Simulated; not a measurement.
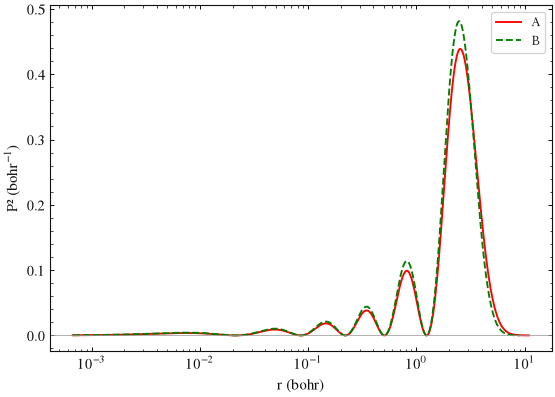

Two charge states of rhenium were computed: Re in [Xe] 4f14 5d5 6s2 (high spin); Re⁺ in [Xe] 4f14 5d5 6s1 (high spin). Method: scalar-relativistic Kohn-Sham, SCAN, spin-polarised, spherical densities, finite nucleus; computed with the in-house radial solver.

The plot shows P² of the 6s up orbital in both runs (large components where relativistic).

### Assign A and B.

A is Re in [Xe] 4f14 5d5 6s2 (high spin) (⟨r⟩ = 2.99 bohr, eigenvalue −6.89 eV); B is Re⁺ in [Xe] 4f14 5d5 6s1 (high spin) (⟨r⟩ = 2.82 bohr, eigenvalue −13.8 eV). Fewer electrons screen less, so the orbital shrinks.

Cost: of two timed runs behind this, the shorter took 0.32 s of wall time and the longer 0.39 s, on one thread (processor not recorded).
